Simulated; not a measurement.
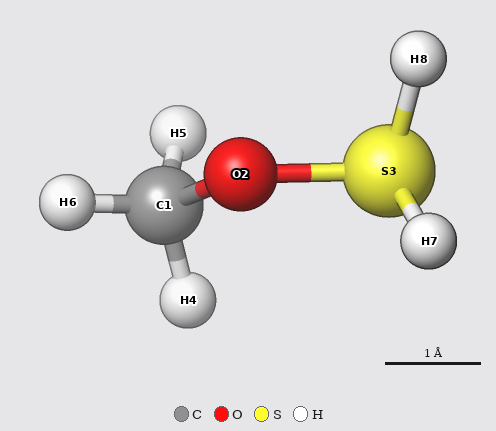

Figure 1. The structure (ball-and-stick view, seen at a tilt; atoms are numbered from 1 in the order of the input).

# Run report: CH₅OS (charge +1), single-point calculation

CH₅OS, charge +1, computed with RKS PBE-D4/def2-TZVPP.

The geometry is a minimum found at another level. The geometry comes from this level: PBE0-D4/def2-TZVP.

Input:
```yaml
crystal:
  periodic: [false, false, false]
  atoms:
    - {symbol: C, position_ang: [-0.439217, 1.087637, -0.253794]}
    - {symbol: O, position_ang: [-0.197457, -0.114676, 0.560278]}
    - {symbol: S, position_ang: [0.679413, -1.236243, -0.112188]}
    - {symbol: H, position_ang: [-0.983604, 0.818001, -1.157385]}
    - {symbol: H, position_ang: [0.506680, 1.579117, -0.475725]}
    - {symbol: H, position_ang: [-1.052260, 1.705692, 0.396338]}
    - {symbol: H, position_ang: [-0.073444, -2.336929, 0.153283]}
    - {symbol: H, position_ang: [1.559909, -1.502598, 0.889192]}
basis:
  gaussian: {orbitals: def2-TZVPP}
total_charge: 1
hamiltonian: {xc: pbe, dispersion: d4}
```

Run on 2 threads of Arm Neoverse V1, 23 GiB of memory available, shared host.

Run as:
```bash
dft run in.yaml --threads 2 --pin off --events-out ev --progress --plain --max-ram 4352MiB
```

Output:
```
Functional definition: PBE
  name "PBE"
  cite "Perdew, Burke & Ernzerhof, Phys. Rev. Lett. 77, 3865 (1996) doi:10.1103/PhysRevLett.77.3865"
  parent pbe
  parameter kappa = 0.804
  parameter beta = 0.06672455060314922
  exchange = pbe_x(kappa = kappa, mu = beta*pi^2/3)
  correlation = pbe_c(beta = beta)
910 factors; their error is unknown
mean field evaluation 1: about -13969.1428 eV, gradient 9.0e1 eV
mean field evaluation 2: about -13794.6969 eV, gradient 2.4e2 eV
mean field evaluation 4: about -13983.1689 eV, gradient 3.3e1 eV
mean field evaluation 8: about -13985.0874 eV, gradient 1.9e-1 eV
mean field evaluation 16: about -13985.0685 eV, gradient 2.9e-4 eV
mean field -13985.06852236 eV, -513.9417887768 hartree, gradient 6.5e-5 eV, S^2 0.000000; 0 other end points of the search recorded, 0 dependent functions left out
reference -13985.06855613 eV, -513.9417900180 hartree; 17, 17 occupied and 157, 157 virtual orbitals, 910 factors
Total energy: -13985.16098578 eV, -513.9451867448 hartree
```

Summary:

| quantity | value |
| --- | --- |
| outcome | converged |
| total energy | −13985.1610 eV |
| mean-field energy | −13985.0686 eV |
| dispersion energy | −0.0924 eV |
| SCF solution under orbital rotations | stable |
| wall time | 1.5 s (CPU time 2.9 s) |
| peak memory | 0.16 GiB |
